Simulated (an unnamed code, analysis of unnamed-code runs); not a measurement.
## Ba2ZrO4(001): segregation of V_Ba

Question: does neutral V_Ba prefer the (001) surface of Ba2ZrO4 or the inside, and by how much? The same defect is put at one site in each of several layers from the top towards the middle of one slab. Model: a cell of 56 host atoms with 1 Ba taken out.

Method: plane-wave PAW DFT, PBE; a slab with vacuum, neutral defects, in the unnamed code.

### Step 1. The starting structure

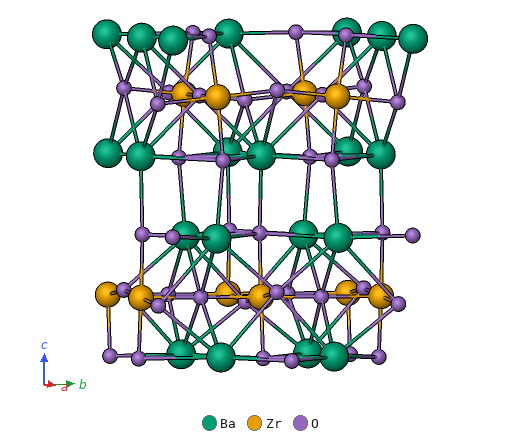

The cell as given, from the side, with the c axis up (barium teal, zirconium orange, oxygen purple). Some periodic images of atoms are drawn too.

The cell holds 55 atoms: 15 Ba, 8 Zr and 32 O. Cell: a = 8.407 Å, b = 8.407 Å, c = 24.000 Å, α = 90.0°, β = 90.0°, γ = 90.0°. It derives from Ba2ZrO4 (space group I4/mmm), repeated 2×2×1. Vacuum lies along c. Nearest the centre at fractional (0.735, 0.751, 0.724): O22 at 2.68 Å, O8 at 2.68 Å, O50 at 2.81 Å, O38 at 2.92 Å, O23 at 2.92 Å, O51 at 2.92 Å, O49 at 3.27 Å, O36 at 3.28 Å.

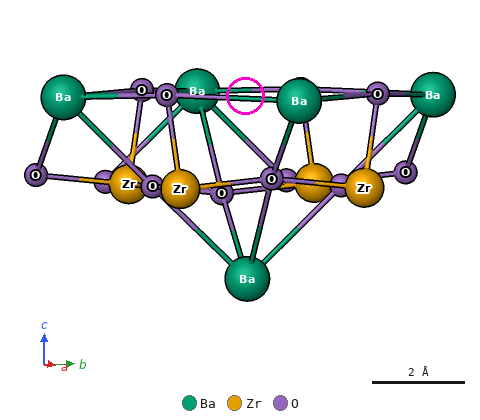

The atoms within 5 Å of the centre. A ring marks the centre wherever it is empty.

Structure file:

```xyz
55
Lattice="8.4071 0.0000 0.0000 0.0000 8.4071 0.0000 0.0000 0.0000 24.0000" Properties=species:S:1:pos:R:3
Ba    1.9790    2.1096   17.3756
Ba    4.2090    4.0959    6.6082
Ba    4.2074    4.2400   10.6170
Ba    2.1430    2.1084   13.3627
Zr    4.2054    4.2032   15.3977
Zr    2.0980    2.1101    8.5835
O     2.4026    2.1038    6.5192
O     4.2054    4.5077   17.4621
O     4.1619    2.1093   15.6132
O     2.1037    4.2566   15.3966
O     4.2058    4.0145   13.2512
O     1.9079    2.1155   10.7302
O     2.1340    4.2117    8.5778
O     4.2075    2.0833    8.7962
Ba    2.2173    6.3119   17.3738
Ba    4.2073    8.5383    6.6066
Ba    4.2086    8.3788   10.6180
Ba    2.0774    6.3127   13.3645
Zr    4.2053    8.4222   15.3980
Zr    2.1136    6.3136    8.5836
O     1.8079    6.3160    6.5194
O     4.2104    8.1182   17.4621
O     4.2485    6.3128   15.1861
O     2.1038    8.3695   15.4017
O     4.2003    8.6118   13.2509
O     2.3021    6.3103   10.7304
O     2.0774    8.4152    8.5862
O     4.2075    6.3410    8.3676
Ba    6.4213    2.1086   17.3735
Ba    8.4105    4.3348    6.6067
Ba    8.4123    4.1755   10.6180
Ba    6.2809    2.1088   13.3645
Zr    8.4088    4.2190   15.3974
Zr    6.3171    2.1101    8.5839
O     6.0118    2.1125    6.5194
O     8.4139    3.9150   17.4620
O     8.4519    2.1093   15.1857
O     6.3073    4.1661   15.4018
O     8.4038    4.4087   13.2509
O     6.5062    2.1067   10.7304
O     6.2811    4.2116    8.5865
O     8.4110    2.1376    8.3678
Ba    8.4123    8.2995    6.6083
Ba    8.4111    8.4438   10.6169
Ba    6.3461    6.3122   13.3625
Zr    8.4090    8.4068   15.3975
Zr    6.3015    6.3136    8.5836
O     6.6058    6.3073    6.5192
O     8.4093    8.7115   17.4621
O     8.3654    6.3128   15.6133
O     6.3073    8.4598   15.3967
O     8.4092    8.2180   13.2511
O     6.1111    6.3190   10.7303
O     6.3377    8.4152    8.5778
O     8.4110    6.2866    8.7960
```

The cell's shortest repeat is 8.4 Å.

### Step 2. The clean slab

The slab is cut stoichiometric, symmetric and without a dipole, at the in-plane lattice of the database's bulk structure, and all its atoms relax. Miller indices refer to pymatgen's conventional standard cell, whose axes can be ordered otherwise than in the space-group symbol.

slab/input.yaml reads:

```yaml
crystal:
  lattice:
    - [4.203543, 0.0, 0.0]
    - [0.0, 4.203543, 0.0]
    - [0.0, 0.0, 24.0]
  atoms:
    - { symbol: Ba, position: [0.5, 0.5, 0.7243454] }
    - { symbol: Ba, position: [1.0, 1.0, 0.2756546] }
    - { symbol: Ba, position: [1.0, 1.0, 0.4419154] }
    - { symbol: Ba, position: [0.5, 0.5, 0.5580846] }
    - { symbol: Zr, position: [1.0, 1.0, 0.641215] }
    - { symbol: Zr, position: [0.5, 0.5, 0.358785] }
    - { symbol: O, position: [0.5, 0.5, 0.2704517] }
    - { symbol: O, position: [1.0, 1.0, 0.7295483] }
    - { symbol: O, position: [1.0, 0.5, 0.641215] }
    - { symbol: O, position: [0.5, 1.0, 0.641215] }
    - { symbol: O, position: [1.0, 1.0, 0.5528817] }
    - { symbol: O, position: [0.5, 0.5, 0.4471183] }
    - { symbol: O, position: [0.5, 1.0, 0.358785] }
    - { symbol: O, position: [1.0, 0.5, 0.358785] }
basis:
  ecutwfc: 420
  xc_grid: 2
hamiltonian:
  xc: pbe
kpoints:
  mp_grid: { grid: [4, 4, 1] }
scf:
  occupations: { method: fermi_dirac, width: 0.01 }
  max_iter: 100
relax:
  f_tol: 0.01
  max_steps: 100
  random_displacement: { amplitude: 0.03, seed: 1708 }
output:
  forces: true
  eigenvalues: true
```

Started as:

```console
$ dft run input.yaml --threads 8 --pin off --max-ram 18841MiB --backend cpu --events-out ev --progress --plain --runs-dir out
```

Numbers of over 12 decimals in the logs are rounded to 6 here.

The program printed:

```text
[... repeated set-up lines and file paths are left out, and long positions are rounded to six places ...]
The last accepted step is kept in <dir> (removed where the run ends without a failure and the disk answers)
Engine: dft, aarch64-unknown-linux-gnu
Pseudopotentials: kind: paw
Pseudopotential: Ba, paw, valence charge 10, recommended cutoff 420 eV (normal), Ba.paw
Pseudopotential: Zr, paw, valence charge 12, recommended cutoff 420 eV (normal), Zr.paw
Pseudopotential: O, paw, valence charge 6, recommended cutoff 420 eV (normal), O.paw
Functional definition: PBE
  parameter kappa = 0.804
  parameter beta = 0.066725
  exchange = pbe_x(kappa = kappa, mu = beta*pi^2/3)
  correlation = pbe_c(beta = beta)
Crystal: 14 atoms, lattice volume = 424.075 Å³
Basis set: ecut = 420 eV, 8189 PW (Γ), exchange–correlation on 60×60×324 points (8 copies of the dense FFT grid, shifted against one another)
Bands: 70, of which v1, the nominal top of the filled ones, is band 56 counted from 1 (55 counted from 0)
Symmetry: 1 space group operations
k-points: 10 of 16 (time reversal used)
Non-local potential: Ba, projectors of the file, l = 0: 3, l = 1: 2, l = 2: 2, l = 3: 2
Non-local potential: Zr, projectors of the file, l = 0: 3, l = 1: 2, l = 2: 2, l = 3: 2
Non-local potential: O, projectors of the file, l = 0: 2, l = 1: 2, l = 2: 1
PAW form: soft (Blöchl's): semilocal exchange-correlation on the pseudo side does not see the compensation charge
PAW one-centre angular grid: Ba, 194 points (default); XC on 64 Gauss nodes
PAW one-centre angular grid: Zr, 590 points (default); XC on 64 Gauss nodes
PAW one-centre angular grid: O, 110 points (default); XC on 64 Gauss nodes
Initial density: superposition of atomic densities (neutral atoms: chi_scale 0, normalization atom), corrected by the library's trained network
Initial wavefunctions: pseudopotential atomic-orbital guess
Functional: x = pbe(κ = 0.804, μ = 0.219515), c = pbe(β = 0.066725)
SCF iter   1: F=—  HF=-36727.616243 eV  |F-HF|=—  |Δ(HF+E_count)|=         —  Δρ=1.21e-3  dr2=1.50e-2  ethr=1.77e-3  ⟨swp⟩=8.3  Hψ=3467  notcnv=0  defer=12
preconditioner: auto → Resta (q_TF=auto, 2.185 Å⁻¹)  ε∞=3.2  [insulator: Δε(μ)=2.481 eV  Ē_g=11.502 eV  σ=0.010 eV  W_gap=1.00  n_scr=88 (ndim 8)  ℏωp=16.9 eV  f_vac=0.418  D(μ)=0.00/eV (n_scr^D=0)  ε∞_Penn≈3.2  vacuum switching on, ρ_ref=9.6e-3 e/Å³]
SCF iter   2: F=—  HF=-36727.619208 eV  |F-HF|=—  |Δ(HF+E_count)|=   2.97e-3  Δρ=1.15e-3  dr2=5.30e-3  ethr=1.34e-5  ⟨swp⟩=3.9  Hψ=1590  notcnv=0  defer=78
SCF iter   3: F=—  HF=-36727.619198 eV  |F-HF|=—  |Δ(HF+E_count)|=   9.45e-6  Δρ=3.46e-4  dr2=9.02e-4  ethr=4.74e-6  ⟨swp⟩=3.3  Hψ=1112  notcnv=0  defer=78
[...]
relax step  12: F+E_penalty+E_count = -36727.68795470 eV  Δ(F+E_penalty+E_count) = -1.422e-5 eV  max|allowed force component| = 2.564e-3 eV/Å  Δτ_max = 0.0127 Å  (7 SCF iters, accepted)
SCF converged after 7 iterations
Free energy (F): -36727.687955 eV
Harris-Foulkes:  -36727.687955 eV  (|F-HF|=9.17e-9)
Internal energy: -36727.687955 eV  (E = F + TS)
E sigma→0 (E₀):  -36727.687955 eV
Fermi energy:    4.842215 eV
--- Per-component energies (eV) ---
  E_band       = -892.308809
  E_kinetic    = 2749.163928
  E_local      = -59906.147163  (includes V_loc(G=0)·N_el)
  E_nonlocal   = 761.503134
  E_hartree    = 28889.291361
  E_xc         = -1597.596990
  E_vxc        = -1692.560098  (∫ρ·V_xc dr)
  E_paw        = -28070.789967  (= ΣΔE_a)
  E_vpaw       = -582.874337  (= ΣTr[D̂ρ^β])
  E_aug_tail   = 0.019502  (compensation charges beyond the density's cutoff)
  E_ewald      = 20446.868241
  E_smearing   = -0.000000  (= −TS)
  E_closure    = -0.000000  (closes the sum)
  Σ components = -36727.687955   (vs F -36727.687955, Δ=0.00e0)
--- Forces (eV/Å), atoms counted from 1 ---
  atom   1  Ba     0.00188749    -0.00013856     0.00167191
  atom   2  Ba    -0.00084955     0.00000672    -0.00074561
  atom   3  Ba    -0.00079941    -0.00058977    -0.00018943
  atom   4  Ba     0.00012626    -0.00026086    -0.00057726
  atom   5  Zr     0.00175730    -0.00025338    -0.00055248
  atom   6  Zr    -0.00096564     0.00062868    -0.00011394
  atom   7  O      0.00135302    -0.00005212     0.00007868
  atom   8  O     -0.00173928     0.00026797    -0.00025510
  atom   9  O     -0.00058738     0.00018701    -0.00056875
  atom  10  O     -0.00086812     0.00019902    -0.00122313
  atom  11  O      0.00003510     0.00019099     0.00256317
  atom  12  O     -0.00057365    -0.00031021    -0.00128539
  atom  13  O      0.00079352     0.00007863     0.00051122
  atom  14  O      0.00042656     0.00005759     0.00067380
  max |Σ_I F_I| component: 1.23e-5 eV/Å
--- Band table (eV; the first three rows and the last of 10) ---
  k-point 0: bands = ["-43.5740", "-43.5734", "-22.5473", "-22.5465", [... 62 left out ...] "7.8687", "8.0680", "8.1733", "8.2989"]
  k-point 1: bands = ["-43.5724", "-43.5719", "-22.5352", "-22.5344", [... 62 left out ...] "8.7275", "8.7298", "8.9411", "9.1558"]
  [... further k-points left out ...]
--- Relaxed structure (12 steps of the walk, 10 accepted, 0 SCFs on fresh bases) ---
  F+E_penalty+E_count = -36727.68795470 eV   max|allowed force component| = 2.564e-3 eV/Å
  atoms:
    - { symbol: Ba, position: [0.476117, 0.502176, 0.723658] }
    - { symbol: Ba, position: [1.024814, 1.001768, 0.275572] }
    - { symbol: Ba, position: [1.004245, 1.001898, 0.442235] }
    - { symbol: Ba, position: [0.497168, 0.501951, 0.556995] }
    - { symbol: Zr, position: [0.997169, 1.001900, 0.641725] }
    - { symbol: Zr, position: [0.504162, 0.501855, 0.357499] }
    - { symbol: O, position: [0.477089, 0.501985, 0.270932] }
    - { symbol: O, position: [1.024720, 1.001507, 0.728291] }
    - { symbol: O, position: [1.004759, 0.501796, 0.641745] }
    - { symbol: O, position: [0.503284, 1.001750, 0.641467] }
    - { symbol: O, position: [1.008916, 1.001691, 0.551713] }
    - { symbol: O, position: [0.492680, 0.501940, 0.447512] }
    - { symbol: O, position: [0.496663, 1.001890, 0.357480] }
    - { symbol: O, position: [0.998159, 0.501897, 0.357755] }
```

It took 57 s on 8 threads of Arm Neoverse V1, shared host; peak memory 1.4 GiB; 7.1 min of CPU time.

Relaxation path:

| step | energy less that of the first step (eV) | largest force component (eV/Å) |
| --- | --- | --- |
| 1 | 0.0000 | 0.8411 |
| 2 | 0.1358 | 1.1239 |
| 3 | -0.0311 | 0.4226 |
| 4 | -0.0542 | 0.2923 |
| 5 | -0.0665 | 0.0509 |
| 6 | -0.0675 | 0.0065 |
| 7 | -0.0675 | 0.0065 |
| 8 | -0.0218 | 0.2685 |
| 9 | -0.0676 | 0.0101 |
| 10 | -0.0679 | 0.0022 |
| 11 | -0.0679 | 0.0022 |
| 12 | -0.0679 | 0.0026 |

Relaxation steps 2, 8 were tried and not accepted.

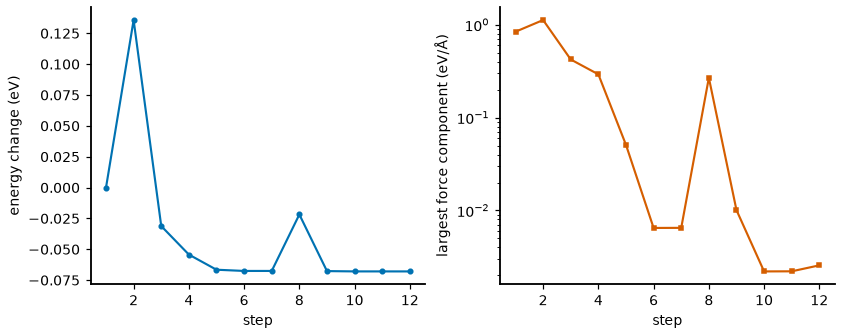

Energy and largest force along the relaxation.

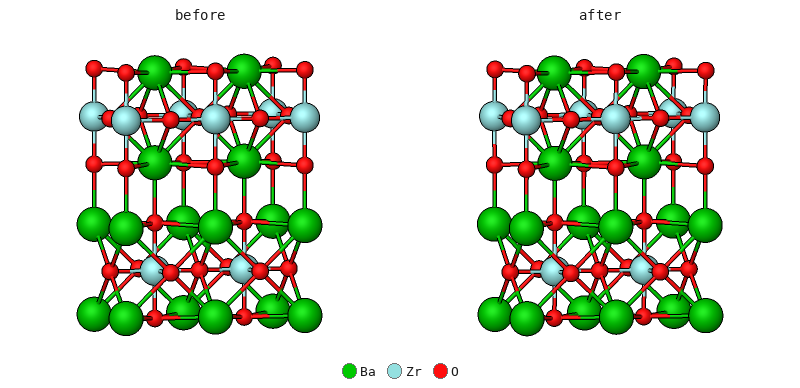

The structure before and after the relaxation, drawn at the same scale.

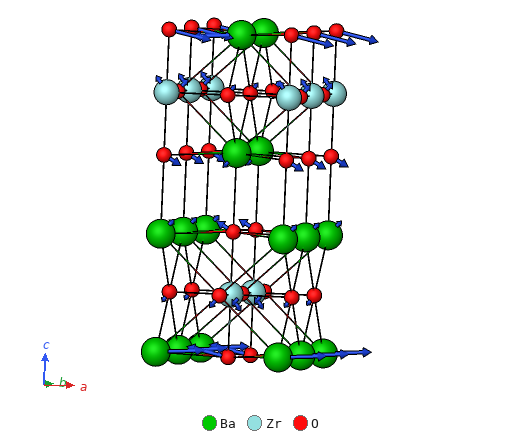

Displacements in the relaxation from the typed sites, exaggerated, the mean shift taken out; the longest in the cell stands for 0.10 Å. 1×2×1 cells are drawn. Some periodic images of atoms are drawn too.

The atoms that moved most (Å, from the sites as typed, ahead of the random displacement, the mean shift of all atoms taken out):

| atom | dx | dy | dz | length |
| --- | --- | --- | --- | --- |
| Ba1 | -0.103 | 0.001 | -0.007 | 0.104 |
| O8 | 0.101 | -0.001 | -0.021 | 0.103 |
| Ba2 | 0.101 | 0.000 | 0.007 | 0.102 |
| O7 | -0.099 | 0.001 | 0.021 | 0.101 |
| O11 | 0.034 | -0.001 | -0.019 | 0.039 |
| O12 | -0.034 | 0.000 | 0.019 | 0.039 |
| O9 | 0.017 | 0.000 | 0.022 | 0.028 |
| O13 | -0.017 | 0.000 | -0.022 | 0.028 |

Final coordinates:

```xyz
14
Lattice="4.2035 0.0000 0.0000 0.0000 4.2035 0.0000 0.0000 0.0000 24.0000" Properties=species:S:1:pos:R:3
Ba    2.0014    2.1109   17.3678
Ba    4.3078    4.2110    6.6137
Ba    4.2214    4.2115   10.6136
Ba    2.0899    2.1100   13.3679
Zr    4.1916    4.2115   15.4014
Zr    2.1193    2.1096    8.5800
O     2.0055    2.1101    6.5024
O     4.3075    4.2099   17.4790
O     4.2235    2.1093   15.4019
O     2.1156    4.2109   15.3952
O     4.2410    4.2107   13.2411
O     2.0710    2.1099   10.7403
O     2.0877    4.2115    8.5795
O     4.1958    2.1097    8.5861
```

With the common shift taken out, atoms move by up to 0.10 Å from the bulk-cut sites, and by up to 0.02 Å along the normal.

On a dense mesh the slab's energy differs by under 1 meV an atom, so the sampling is kept; the layers are compared at one sampling, where most of this error should cancel, which was not tested.

### Step 3. Does the supercell reconstruct?

The clean supercell is relaxed from displaced atoms, since a reconstruction that only the larger cell allows would otherwise be counted to the defect.

pristine.relax/input.yaml reads:

```yaml
crystal:
  lattice:
    - [8.407086, 0.0, 0.0]
    - [0.0, 8.407086, 0.0]
    - [0.0, 0.0, 24.0]
  atoms:
    - { symbol: Ba, position: [0.23805868, 0.25108819, 0.72365765] }
    - { symbol: Ba, position: [0.51240702, 0.50088424, 0.27557189] }
    - { symbol: Ba, position: [0.5021225, 0.50094876, 0.44223466] }
    - { symbol: Ba, position: [0.24858382, 0.25097561, 0.55699489] }
[... 46 atom lines left out ...]
    - { symbol: O, position: [1.00237967, 0.7508979, 0.6417453] }
    - { symbol: O, position: [0.75164207, 1.00087479, 0.64146725] }
    - { symbol: O, position: [1.00445816, 1.0008454, 0.55171305] }
    - { symbol: O, position: [0.74634007, 0.75096998, 0.44751172] }
    - { symbol: O, position: [0.7483314, 1.00094485, 0.35748047] }
    - { symbol: O, position: [0.99907973, 0.7509486, 0.35775534] }
basis:
  ecutwfc: 420
  xc_grid: 2
hamiltonian:
  xc: pbe
kpoints:
  mp_grid: { grid: [2, 2, 1] }
scf:
  occupations: { method: fermi_dirac, width: 0.01 }
  max_iter: 80
output:
  forces: true
relax:
  f_tol: 0.015
  max_steps: 80
  random_displacement: { amplitude: 0.05, seed: 1717 }
```

The program printed:

```text
[...]
Crystal: 56 atoms, lattice volume = 1696.298 Å³
Basis set: ecut = 420 eV, 33125 PW (Γ), exchange–correlation on 120×120×324 points (8 copies of the dense FFT grid, shifted against one another)
Bands: 280, of which v1, the nominal top of the filled ones, is band 224 counted from 1 (223 counted from 0)
Symmetry: 1 space group operations
k-points: 4
[...]
SCF iter   1: F=—  HF=-146910.169019 eV  |F-HF|=—  |Δ(HF+E_count)|=         —  Δρ=1.27e-3  dr2=9.80e-2  ethr=1.77e-3  ⟨swp⟩=7.8  Hψ=5453  notcnv=0  defer=96
[...]
SCF iter   7: F=-146910.170883 eV  HF=-146910.170883 eV  |F-HF|=3.73e-7  |Δ(HF+E_count)|=   4.59e-6  Δρ=1.42e-5  dr2=3.40e-6  ethr=1.26e-9  ⟨swp⟩=5.0  Hψ=3882  notcnv=0
SCF 1 converged in 7 iterations: F = -146910.170883 eV  dr2 = 3.40e-6
[...]
- { symbol: Ba, position: [0.263627, 0.750414, 0.723934] }
    - { symbol: Ba, position: [0.500328, 1.015245, 0.275301] }
    - { symbol: Ba, position: [0.500480, 0.996273, 0.442443] }
    - { symbol: Ba, position: [0.246987, 0.750509, 0.556883] }
    - { symbol: Zr, position: [0.500098, 1.001435, 0.641609] }
    - { symbol: Zr, position: [0.251284, 0.750618, 0.357678] }
[...]
- { symbol: Zr, position: [1.000081, 0.501468, 0.641587] }
    - { symbol: Zr, position: [0.751288, 0.250618, 0.357690] }
[...]
- { symbol: Ba, position: [0.735290, 0.750523, 0.724010] }
    - { symbol: Ba, position: [1.000503, 0.986833, 0.275371] }
    - { symbol: Ba, position: [1.000357, 1.004003, 0.442396] }
    - { symbol: Ba, position: [0.754730, 0.750458, 0.556798] }
    - { symbol: Zr, position: [1.000115, 0.999600, 0.641591] }
    - { symbol: Zr, position: [0.749428, 0.750623, 0.357676] }
[...]
- { symbol: O, position: [1.000137, 0.977137, 0.552157] }
    - { symbol: O, position: [0.726786, 0.751260, 0.447122] }
    - { symbol: O, position: [0.753738, 1.000598, 0.357434] }
    - { symbol: O, position: [1.000344, 0.747408, 0.366528] }
[key lines of the parts left out:]
SCF converged after 9 iterations
Free energy (F): -146910.940708 eV
Fermi energy:    4.808328 eV
```

The job ended after 3.5 min (8 threads; peak memory 8.5 GiB).

Atoms end at most 0.40 Å from the small cell's positions: the larger cell lets the slab distort, and the defects are built on the new structure.

(Part 1 of 2 ends here.)

[Logs are printed without paths, hosts, clocks, repeated set-up lines and the standing remarks that a program may print on its own settings, such as how far it seeks lower states.]

[Hosts, paths, dates, database ids (printed as entryN), source tags and the programs' standing remarks are cut or masked in the printed files.]

[Maps of the electrostatic potential energy from the unnamed code leave out the sawtooth potential of an applied field or a dipole correction, so their vacuum need not be flat.]
